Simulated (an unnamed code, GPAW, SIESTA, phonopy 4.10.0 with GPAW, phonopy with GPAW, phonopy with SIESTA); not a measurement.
# Sn (Fd-3m): phonons from several programs, part 2 of 3

Wanted: supercells of Sn (Fd-3m) of one size, with several sources of forces.

unnamed code; DFT PBE, scalar-relativistic, plane waves, PAW (first level; the others are named where they enter).

So far. Step 4 (Relaxing the cell and atoms): Little changed from the start: no atom moved by 0.005 Å and no cell edge by 0.1 %. Step 5 (Tight relaxation): The pressure is down to 0.004 GPa, small enough for phonons.

The database entry behind the starting cell differs from later determinations by our own check (about 0.3 % short, nanocrystals), so it need not match the best structure at ambient conditions.

## 6. Linear response in the unnamed code

Linear response needs no supercell and no finite shift, so it serves as the reference.

File input.yaml:

```yaml
crystal:
  lattice:
    - [-3.3278355096, 0.0, 3.3278355096]
    - [0.0, 3.3278355096, 3.3278355096]
    - [-3.3278355096, 3.3278355096, 0.0]
  atoms:
    - { symbol: Sn, position: [0.5, 0.5, 0.5] }
    - { symbol: Sn, position: [0.25, 0.25, 0.25] }
kpoints:
  mp_grid: { grid: [10, 10, 10] }
hamiltonian:
  xc: pbe
scf:
  occupations: { method: fermi_dirac, width: 0.1 }
output:
  eigenvalues: true
phonons:
  method: dfpt
  qmesh: [2, 2, 2]
  temperatures: { t_max: 1000, t_step: 50 }
  qpath:
    path:
      - [[0.0, 0.0, 0.0], [0.0, 0.5, 0.5], [0.0, 0.625, 0.375]]
      - [[-0.375, 0.375, 0.0], [0.0, 0.0, 0.0], [0.0, 0.5, 0.0], [-0.25, 0.5, 0.25], [0.0, 0.5, 0.5]]
    npoints: 12
```

Started as:

```bash
$ dft run input.yaml --threads 4 --pin off --max-ram 17408MiB --backend cpu --events-out ev --progress --plain --runs-dir out
```

Numbers of over 12 decimals in the logs are rounded to 6 here.

What it wrote:

```text
[...]
Crystal: 2 atoms, lattice volume = 73.708 Å³
Basis set: ecut = 420 eV, 1459 PW (Γ), exchange–correlation on 64×64×64 points (8 copies of the dense FFT grid, shifted against one another)
Bands: 18, of which v1, the nominal top of the filled ones, is band 14 counted from 1 (13 counted from 0)
Symmetry: 48 space group operations
k-points: 47 of 1000
[...]
SCF iter   1: F=—  HF=-12048.427990 eV  |F-HF|=—  |Δ(HF+E_count)|=         —  Δρ=8.42e-4  dr2=1.09e-3  ethr=1.77e-3  ⟨swp⟩=5.9  Hψ=4369  notcnv=0
[...]
SCF iter  10: F=-12048.427257 eV  HF=-12048.427257 eV  |F-HF|=5.46e-12  |Δ(HF+E_count)|=  1.64e-11  Δρ=1.72e-8  dr2=2.22e-13  ethr=1.00e-12  ⟨swp⟩=6.4  Hψ=3887  notcnv=0
SCF 1 converged in 10 iterations: F = -12048.427257 eV  dr2 = 2.22e-13
[...]
NSCF: frozen V_eff on 47 k-points
[...]
DFPT response loops at q = (0, 0, 0) (fractional): preconditioner auto → Kerker (q_TF=auto, 2.322 Å⁻¹) (partly filled bands, converged f_vac=0.111); β = 1.00, the filter's whole step (`scf.mixing.beta` (0.50) is not read by the response loops under this deck's `scf.mixing.preconditioner`; to damp them name `kerker` or `kerker_dos`, under which they read `scf.mixing.beta`, and type it under 1.00, their step now; both keys bind the ground state too); Broyden in place of MSR1
[...]
SCF converged after 10 iterations
Free energy (F): -12048.427257 eV
[...]
Internal energy: -12048.419396 eV  (E = F + TS)
E sigma→0 (E₀):  -12048.423326 eV
Entropy (-TS):   -0.007861 eV (-3.931 meV/atom)
Fermi energy:    6.886597 eV
[...]
--- Band table (eV; the first three rows and the last of 47) ---
  k-point 0: bands = [... 10 lower, -3.2171, 5.7529, 6.9880, 6.9880, 6.9880, 9.0496, 9.0496, 9.0496]
  k-point 1: bands = [... 10 lower, -3.1276, 4.8976, 6.8154, 6.8154, 7.2885, 9.2758, 9.2758, 9.4058]
  k-point 2: bands = [... 10 lower, -2.8655, 3.5664, 6.4761, 6.4761, 7.2236, 9.7095, 9.7095, 10.4600]
  k-point 46: bands = [... 10 lower, -0.3253, -0.3253, 4.2066, 4.2066, 9.6019, 9.6019, 11.4740, 11.4740]
--- Phonons (Γ-DFPT): 1 representative perturbation + reference (Σ response iterations 3) ---
  ASR residual: 2.830e-5 → 0.000e0 eV/Å²; symmetrization residual: 1.463e-11 eV/Å²
  ASR residual per site (eV/Å²): 2.83e-5 2.83e-5
  Γ frequencies (cm⁻¹): 0.00 0.00 0.00 171.30 171.30 171.30
--- Phonons (arbitrary-q DFPT): 3 irreducible q on the 2×2×2 mesh ---
  q = [0.0000, 0.0000, 0.0000] (star 1, of the zone-centre solve; hermiticity 1.69e-13, symmetrization 2.28e-12): -0.00 -0.00 0.00 171.30 171.30 171.30
  q = [0.0000, 0.0000, -0.5000] (star 4, 1 solved perturbation on 282 of 1000 k-point pairs; hermiticity 8.76e-6, symmetrization 1.58e-6): 32.38 32.38 122.61 144.48 171.84 171.84
  q = [0.0000, -0.5000, -0.5000] (star 3, 2 solved perturbations in 273 linear systems a pass and spin channel, the states on 171 of 1000 k-point pairs; hermiticity 2.79e-9, symmetrization 2.07e-9): 37.05 37.05 140.03 140.03 166.04 166.04
  sum rule: each row above includes the acoustic sum rule's correction from the zone centre's row sums; it moved no ω² by more than (0.25 cm⁻¹)²
  mesh force constants: q→R imaginary residual 1.80e-17; ASR residual 2.830e-5 → 0.000e0 eV/Å²; symmetrization residual 9.770e-15 eV/Å²
  interpolated dispersion: 74 rows × 6 modes
  density of states and harmonic sums: on the 16×16×16 q-mesh, interpolated from the force constants of a 2×2×2 supercell (no non-analytic term)
  largest difference from the sums on the solved wave vectors: F 8.31e-2 eV, S 1.15e-4 and C_V 3.23e-5 eV/K
  zero-point energy: 0.041950 eV/cell   skipped modes (ω ≤ 0): 3   left out of the sums: 1.22e-4 of the cell's modes: C_V's classical limit lies that fraction below 3 k_B per atom; for a crystal, a wire or a layer, F and S can be off by more, and a phonons.interpolated_qmesh denser along its periods is the remedy for the sampling
```

Elapsed: 28 s, on 4 threads of Arm Neoverse V1, shared host; peak memory 1.2 GiB.

Numbers from this step:

- sum-rule residual before enforcement: 2.83e-5 eV/Å²
- lowest frequency on the path: 0 cm⁻¹
- share of modes beyond 3i cm⁻¹ on the dense interpolated mesh: 0
- mean frequency: 112.8 cm⁻¹
- Debye temperature (second moment): 235 K
- logarithmic mean frequency: 92.8 cm⁻¹
- highest optical zone-centre mode (no LO-TO term): 171.3 cm⁻¹
- lowest optical zone-centre mode: 171.3 cm⁻¹
- lowest mode on the q mesh (acoustic ones at the zone centre apart): 32.38 cm⁻¹
- zero-point energy per atom: 20.98 meV
- heat capacity at 300 K: 24.20 J/(mol atoms K)
- vibrational entropy at 300 K: 45.51 J/(mol atoms K)

Frequencies (cm⁻¹) at each irreducible wavevector; negative means imaginary. Frequencies by wavevector:

| q (fractions) | star | mode 1 | mode 2 | mode 3 | mode 4 | mode 5 | mode 6 |
| --- | --- | --- | --- | --- | --- | --- | --- |
| 0 0 0 | 1 | 0 | 0 | 0 | 171.3 | 171.3 | 171.3 |
| 0 0 -0.5 | 4 | 32.38 | 32.38 | 122.6 | 144.5 | 171.8 | 171.8 |
| 0 -0.5 -0.5 | 3 | 37.05 | 37.05 | 140 | 140 | 166 | 166 |

No LO-TO term; unit eigenvectors of the mass-weighted matrix. Modes at Γ:

| mode | frequency (cm⁻¹) | symmetry |
| --- | --- | --- |
| 1 | 0.0 | T1u |
| 2 | 0.0 | T1u |
| 3 | 0.0 | T1u |
| 4 | 171.3 | T2g |
| 5 | 171.3 | T2g |
| 6 | 171.3 | T2g |

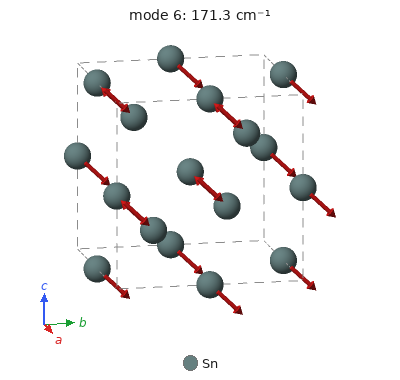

Displacement patterns of mode 6 at Γ; arrows are exaggerated. Some periodic images of atoms are drawn too.

The lowest mode on the 2×2×2 mesh, acoustic ones at Γ apart, lies at 32 cm⁻¹.

## 7. Relaxing the cell, GPAW PBE

A level has its own equilibrium cell, which is sought here; levels that aren't relaxed below take the first one's cell. Plane waves don't move with the atoms and converge with the cutoff; the PAW setups add fixed atomic parts.

This step: DFT PBE, scalar-relativistic, plane waves, GPAW PAW setups (GPAW 26.7.0).

File relax.py:

```python
import os
import numpy as np
from ase.io import read, write
from gpaw import GPAW, PW, FermiDirac
from ase.constraints import FixSymmetry
from ase.optimize import BFGS
from ase.filters import FrechetCellFilter

def calculator(label):
    return GPAW(mode=PW(650), xc='PBE', kpts={'size': (12, 12, 12), 'gamma': True}, occupations=FermiDirac(0.1),
                convergence={'forces': 1e-4, 'density': 1e-7}, maxiter=200, txt=label + '.txt')

atoms = read('POSCAR')
atoms.set_constraint(FixSymmetry(atoms, symprec=1e-3))
atoms.calc = calculator('relax')
opt = BFGS(FrechetCellFilter(atoms), trajectory='relax.traj')
if not opt.run(fmax=0.002, steps=80):
    raise RuntimeError('relaxation not converged')
print('cell', atoms.cell.cellpar().round(4), 'volume per atom', round(atoms.get_volume() / len(atoms), 4))
```

File POSCAR:

```
Sn
 1.0000000000000000
    -3.3278355095810315   -0.0000000000000000    3.3278355095810315
     0.0000000000000000    3.3278355095810315    3.3278355095810315
    -3.3278355095810315    3.3278355095810315    0.0000000000000000
 Sn 
   2
Direct
  0.4999999999999999  0.4999999999999999  0.5000000000000000
  0.2499999999999999  0.2499999999999999  0.2500000000000000
```

Started as:

```bash
$ mpirun -n 4 gpaw python relax.py
```

What it wrote:

```text
[clock times left out]
Step          Energy          fmax
BFGS:    0       -8.133194        0.046624
BFGS:    1       -8.133279        0.038514
BFGS:    2       -8.133460        0.000331
cell [ 4.6973  4.6973  4.6973 60.     60.     60.    ] volume per atom 36.643
cell [ 4.6973  4.6973  4.6973 60.     60.     60.    ] volume per atom 36.643
cell [ 4.6973  4.6973  4.6973 60.     60.     60.    ] volume per atom 36.643
cell [ 4.6973  4.6973  4.6973 60.     60.     60.    ] volume per atom 36.643
```

Step by step:

| step | energy less that of the first step (eV) | volume (Å³) |
| --- | --- | --- |
| 1 | 0.0000 | 73.71 |
| 2 | -0.0001 | 73.63 |
| 3 | -0.0003 | 73.29 |

| conventional cell, symmetrised | before | after | change |
| --- | --- | --- | --- |
| a (Å) | 6.656 | 6.643 | -0.2 % |
| b (Å) | 6.656 | 6.643 | -0.2 % |
| c (Å) | 6.656 | 6.643 | -0.2 % |
| volume (Å³/atom) | 36.85 | 36.64 | -0.6 % |

The relaxed structure:

```xyz
2
Lattice="-3.3215 0.0000 3.3215 0.0000 3.3215 3.3215 -3.3215 3.3215 0.0000" Properties=species:S:1:pos:R:3 pbc="T T T"
Sn   -3.3215    3.3215    3.3215
Sn   -1.6607    1.6607    1.6607
```

Worked out from the results:

```yaml
volume_per_atom: 36.64 Å³
```

Its volume is 0.6 % below that of the first level. The cutoff is raised for this step, since the stress converges more slowly than the forces and a low one would shrink the cell.

## 8. Forces on displaced supercells, GPAW PBE (own cell)

Moving one atom of a 2×2×2 supercell by 0.02 Å and reading all forces gives a row of force constants; symmetry keeps the number of cells small.

File forces.py:

```python
import os
import numpy as np
from ase.io import read, write
from gpaw import GPAW, PW, FermiDirac
from glob import glob
from ase.parallel import parprint, world

def calculator(label):
    return GPAW(mode=PW(600), xc='PBE', kpts={'size': (5, 5, 5), 'gamma': True}, occupations=FermiDirac(0.1),
                convergence={'forces': 1e-4, 'density': 1e-7}, maxiter=200, txt=label + '.txt')

forces = []
for name in sorted(glob('POSCAR-*')):
    atoms = read(name, format='vasp')
    atoms.calc = calculator(name.replace('POSCAR', 'disp'))
    forces.append(atoms.get_forces())
    parprint(name, 'energy', round(atoms.get_potential_energy(), 6), 'eV  largest force', round(float(abs(forces[-1]).max()), 5), 'eV/A', flush=True)
if world.rank == 0:
    np.save('forces.npy', np.array(forces))
```

File POSCAR:

```
Sn
 1.0000000000000000
    -3.3214703999999986    0.0000000000000000    3.3214703999999977
     0.0000000000000000    3.3214703999999977    3.3214703999999977
    -3.3214703999999986    3.3214703999999982    0.0000000000000000
 Sn 
   2
Direct
  0.4999999999999998  0.5000000000000000  0.5000000000000001
  0.2499999999999999  0.2500000000000000  0.2500000000000001
```

File displace.py:

```python
import phonopy
from phonopy.interface.calculator import read_crystal_structure, write_supercells_with_displacements

cell, info = read_crystal_structure('POSCAR', interface_mode='vasp')
ph = phonopy.Phonopy(cell, supercell_matrix=[2, 2, 2], primitive_matrix='P')
ph.generate_displacements(distance=0.02)
write_supercells_with_displacements('vasp', ph.supercell, ph.supercells_with_displacements)
ph.save('phonopy_disp.yaml')
print(len(ph.supercells_with_displacements), 'displaced supercells of', len(ph.supercell), 'atoms')
```

Started as:

```bash
$ python displace.py
$ mpirun -n 4 gpaw python forces.py
```

What it wrote:

```text
POSCAR-001 energy -65.025356 eV  largest force 0.09987 eV/A
```

The largest force component is 0.100 eV/Å.

## 9. From forces to phonons, GPAW PBE (own cell)

Forces over shifts give the constants, symmetry fills in the rest, and the drift of the forces is removed so that the acoustic modes vanish at Γ. Only wavevectors that fit the supercell are exact.

File phonons.py:

```python
import numpy as np
import phonopy

ph = phonopy.load('phonopy_disp.yaml', produce_fc=False, is_nac=False)
f = np.load('forces.npy')
ph.forces = f - f.mean(axis=1, keepdims=True)
ph.produce_force_constants()
ph.symmetrize_force_constants()
ph.run_mesh([2, 2, 2], is_gamma_center=True)
for q, w, x in zip(ph.mesh.qpoints, ph.mesh.weights, ph.mesh.frequencies):
    print('q', np.round(q, 4), 'weight', w, 'THz', np.round(x, 3))
ph.run_mesh([15, 15, 15], is_gamma_center=True)
ph.run_thermal_properties(temperatures=[100, 300], cutoff_frequency=0.05)
for t, F, S, C in zip(*ph.thermal_properties.thermal_properties):
    print(f'T {t:.0f} K  F {F:.3f} kJ/mol  S {S:.3f} J/K/mol  Cv {C:.3f} J/K/mol')
```

Started as:

```bash
$ python phonons.py
```

What it wrote:

```text
q [0. 0. 0.] weight 1 THz [0.    0.    0.    5.168 5.168 5.168]
q [-0.5  0.   0. ] weight 4 THz [0.983 0.983 3.707 4.354 5.179 5.179]
q [-0.5 -0.5  0. ] weight 3 THz [1.137 1.137 4.221 4.221 5.    5.   ]
T 100 K  F 2.154 kJ/mol  S 41.206 J/K/mol  Cv 38.894 J/K/mol
T 300 K  F -11.753 kJ/mol  S 90.590 J/K/mol  Cv 48.376 J/K/mol
```

Worked out from the results:

| Quantity | Value |
| --- | --- |
| mean frequency | 113.5 cm⁻¹ |
| Debye temperature (second moment) | 236 K |
| logarithmic mean frequency | 93.6 cm⁻¹ |
| highest optical zone-centre mode (no LO-TO term) | 172.4 cm⁻¹ |
| lowest optical zone-centre mode | 172.4 cm⁻¹ |
| lowest mode on the q mesh (acoustic ones at the zone centre apart) | 32.8 cm⁻¹ |
| zero-point energy per atom | 21.11 meV |
| heat capacity at 300 K | 24.19 J/(mol atoms K) |
| vibrational entropy at 300 K | 45.31 J/(mol atoms K) |

No LO-TO term; unit eigenvectors of the mass-weighted matrix. Modes at Γ:

| mode | frequency (cm⁻¹) | symmetry |
| --- | --- | --- |
| 1 | 0.0 | T1u |
| 2 | 0.0 | T1u |
| 3 | 0.0 | T1u |
| 4 | 172.4 | T2g |
| 5 | 172.4 | T2g |
| 6 | 172.4 | T2g |

Frequencies (cm⁻¹) at each irreducible wavevector; negative means imaginary. Frequencies by wavevector:

| q (fractions) | star | mode 1 | mode 2 | mode 3 | mode 4 | mode 5 | mode 6 |
| --- | --- | --- | --- | --- | --- | --- | --- |
| 0 0 0 | 1 | 0 | 0 | 0 | 172.4 | 172.4 | 172.4 |
| -0.5 0 0 | 4 | 32.8 | 32.8 | 123.7 | 145.2 | 172.8 | 172.8 |
| -0.5 -0.5 0 | 3 | 37.92 | 37.92 | 140.8 | 140.8 | 166.8 | 166.8 |

Phonopy, no LO-TO term. The phonon branches at the labelled points (cm⁻¹):

| point | branch 1 | branch 2 | branch 3 | branch 4 | branch 5 | branch 6 |
| --- | --- | --- | --- | --- | --- | --- |
| Γ | 0 | 0 | 0 | 172 | 172 | 172 |
| X | 38 | 38 | 141 | 141 | 167 | 167 |
| U | 37 | 66 | 128 | 138 | 169 | 170 |
| jump to K | 37 | 66 | 128 | 138 | 169 | 170 |
| Γ | 0 | 0 | 0 | 172 | 172 | 172 |
| L | 33 | 33 | 124 | 145 | 173 | 173 |
| W | 58 | 58 | 132 | 132 | 170 | 170 |
| X | 38 | 38 | 141 | 141 | 167 | 167 |

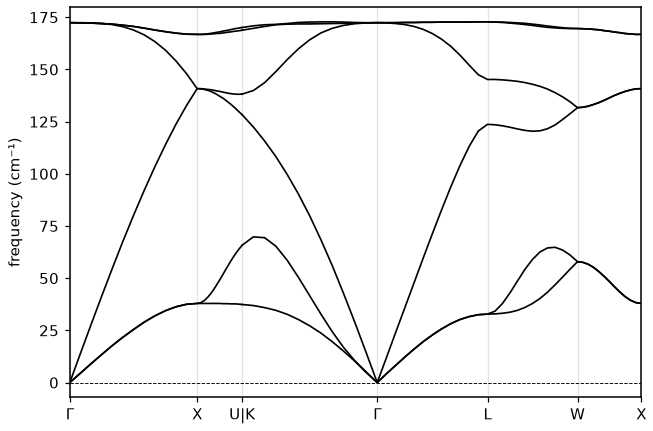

Phonon branches along the path.

Harmonic thermodynamic functions per atom, summed by phonopy over a mesh off the zone centre; melting is ignored. Thermodynamic functions:

| T (K) | F_vib (meV/atom) | S (J/mol-atom/K) | C_V (J/mol-atom/K) |
| --- | --- | --- | --- |
| 0 | 21.11 | 0 | 0 |
| 50 | 19.08 | 9.621 | 11.94 |
| 100 | 11.15 | 20.62 | 19.45 |
| 200 | -18.69 | 35.66 | 23.31 |
| 300 | -60.96 | 45.31 | 24.19 |
| 400 | -111.7 | 52.33 | 24.52 |
| 500 | -168.9 | 57.81 | 24.67 |
| 600 | -231.2 | 62.32 | 24.75 |
| 700 | -297.8 | 66.14 | 24.8 |
| 800 | -368.1 | 69.45 | 24.84 |
| 900 | -441.7 | 72.38 | 24.86 |
| 1000 | -518.1 | 75 | 24.87 |

The highest mode goes from 171.9 cm⁻¹ in the first level to 172.8 cm⁻¹, in a cell 0.6 % smaller.

## 10. Side by side: unnamed-code PBE and GPAW PBE 600 (own cell)

Modes are matched by rank at each shared wavevector, so modes of unlike symmetry can be paired where their order differs.

Numbers from this step:

```
root-mean-square difference             : 0.86 cm⁻¹
largest difference                      : 1.08 cm⁻¹
root-mean-square difference on the path : 0.8 cm⁻¹
largest difference on the path          : 1.1 cm⁻¹
```

The 12 of 15 modes that differ most. Frequencies side by side:

| q (reciprocal lattice) | mode | unnamed-code PBE (cm⁻¹) | GPAW PBE 600 (own cell) (cm⁻¹) |
| --- | --- | --- | --- |
| 0 0 0 | 4 | 171.3 | 172.4 |
| 0 0 0 | 5 | 171.3 | 172.4 |
| 0 0 0 | 6 | 171.3 | 172.4 |
| 0 0 -0.5 | 3 | 122.6 | 123.7 |
| 0 0 -0.5 | 4 | 144.5 | 145.2 |
| 0 0 -0.5 | 5 | 171.8 | 172.8 |
| 0 0 -0.5 | 6 | 171.8 | 172.8 |
| 0 -0.5 -0.5 | 1 | 37.05 | 37.92 |
| 0 -0.5 -0.5 | 2 | 37.05 | 37.92 |
| 0 -0.5 -0.5 | 3 | 140 | 140.8 |
| 0 -0.5 -0.5 | 4 | 140 | 140.8 |
| 0 -0.5 -0.5 | 5 | 166 | 166.8 |

Lines: unnamed-code PBE. The phonon branches at the labelled points (cm⁻¹):

| point | branch 1 | branch 2 | branch 3 | branch 4 | branch 5 | branch 6 |
| --- | --- | --- | --- | --- | --- | --- |
| Γ | 0 | 0 | 0 | 171 | 171 | 171 |
| X | 37 | 37 | 140 | 140 | 166 | 166 |
| U | 37 | 65 | 128 | 138 | 168 | 169 |
| K | 37 | 65 | 128 | 138 | 168 | 169 |
| Γ | 0 | 0 | 0 | 171 | 171 | 171 |
| L | 32 | 32 | 123 | 144 | 172 | 172 |
| W | 57 | 57 | 131 | 131 | 169 | 169 |
| X | 37 | 37 | 140 | 140 | 166 | 166 |

The same for GPAW PBE 600 (own cell):

(Unchanged from step 9.)

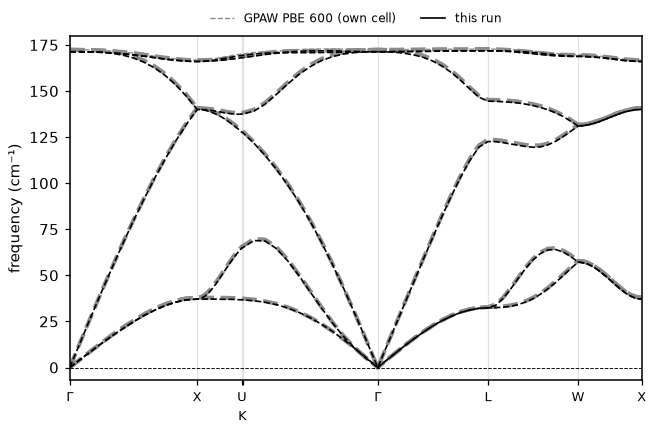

Phonon branches along the path; dashed: GPAW PBE 600 (own cell).

Differences on the mesh leave out the acoustic modes at Γ and count each listed wavevector once.

The largest difference on the solved modes is 1.08 cm⁻¹, 0.63 % of the first level's highest frequency.

## 11. The level's own cell, SIESTA PBE SZ

A level has its own equilibrium cell, which is sought here; levels that aren't relaxed below take the first one's cell. Strictly confined atomic orbitals (SZ) keep the basis small; forces then carry an error of the basis and a ripple from the real-space grid.

This step: DFT PBE, numerical atomic orbitals (SZ), PseudoDojo norm-conserving pseudopotentials converted to PSML (SIESTA 5.4.2).

File relax.py:

```python
import os
import numpy as np
from ase.io import read, write
from ase.units import Rydberg
from ase.calculators.siesta import Siesta
from ase.calculators.siesta.parameters import Species
from ase.constraints import FixSymmetry
from ase.optimize import BFGS
from ase.filters import FrechetCellFilter

def calculator(label):
    return Siesta(label='siesta', directory=label, command='mpirun -n 4 siesta < PREFIX.fdf > PREFIX.out', xc='PBE', basis_set='SZ',
                  energy_shift=0.005 * Rydberg, mesh_cutoff=300 * Rydberg, spin='non-polarized', pseudo_path=os.path.abspath('pseudo'), symlink_pseudos=True,
                  species=[Species(symbol=e, basis_set='SZ', pseudopotential=e + '.psml') for e in ['Sn']],
                  fdf_arguments={'kgrid.MonkhorstPack': ['12 0 0 0.0', '0 12 0 0.0', '0 0 12 0.0'], 'SCF.DM.Tolerance': 1e-6, 'MaxSCFIterations': 200, 'SCF.MustConverge': True,
                                 'ElectronicTemperature': '0.1 eV', 'SCF.Mixer.Weight': 0.2, 'SCF.Mixer.History': 8, 'Diag.ParallelOverK': True})

atoms = read('POSCAR')
atoms.set_constraint(FixSymmetry(atoms, symprec=1e-3))
atoms.calc = calculator('relax')
opt = BFGS(FrechetCellFilter(atoms), trajectory='relax.traj')
if not opt.run(fmax=0.002, steps=80):
    raise RuntimeError('relaxation not converged')
print('cell', atoms.cell.cellpar().round(4), 'volume per atom', round(atoms.get_volume() / len(atoms), 4))
```

File POSCAR:

```
Sn
 1.0000000000000000
    -3.3278355095810315   -0.0000000000000000    3.3278355095810315
     0.0000000000000000    3.3278355095810315    3.3278355095810315
    -3.3278355095810315    3.3278355095810315    0.0000000000000000
 Sn 
   2
Direct
  0.4999999999999999  0.4999999999999999  0.5000000000000000
  0.2499999999999999  0.2499999999999999  0.2500000000000000
```

Started as:

```bash
$ python relax.py
```

What it wrote:

```text
[clock times left out]
Step          Energy          fmax
BFGS:    0    -4286.691538        0.415928
BFGS:    1    -4286.698231        0.336836
BFGS:    2    -4286.711998        0.020383
BFGS:    3    -4286.712052        0.000917
cell [ 4.7843  4.7843  4.7843 60.     60.     60.    ] volume per atom 38.7171
```

Step by step:

| step | energy less that of the first step (eV) | volume (Å³) |
| --- | --- | --- |
| 1 | 0.0000 | 73.71 |
| 2 | -0.0067 | 74.37 |
| 3 | -0.0205 | 77.25 |
| 4 | -0.0205 | 77.43 |

| conventional cell, symmetrised | before | after | change |
| --- | --- | --- | --- |
| a (Å) | 6.656 | 6.766 | +1.7 % |
| b (Å) | 6.656 | 6.766 | +1.7 % |
| c (Å) | 6.656 | 6.766 | +1.7 % |
| volume (Å³/atom) | 36.85 | 38.72 | +5.1 % |

Final coordinates:

```xyz
2
Lattice="-3.3830 0.0000 3.3830 0.0000 3.3830 3.3830 -3.3830 3.3830 0.0000" Properties=species:S:1:pos:R:3 pbc="T T T"
Sn   -3.3830    3.3830    3.3830
Sn   -1.6915    1.6915    1.6915
```

Numbers from this step:

```
volume per atom : 38.72 Å³
```

Its volume is 5.1 % above that of the first level, more than one functional should allow: the basis or the potentials of one of the two are at fault.

(Part 2 of 3 ends here.)

[Host names and launcher messages were left out of these logs when they were recorded.]

[Logs are printed without paths, hosts, clocks, repeated set-up lines and the standing remarks that a program may print on its own settings, such as how far it seeks lower states.]

[Hosts, paths, dates, database ids (printed as entryN), source tags and the programs' standing remarks are cut or masked in the printed files.]
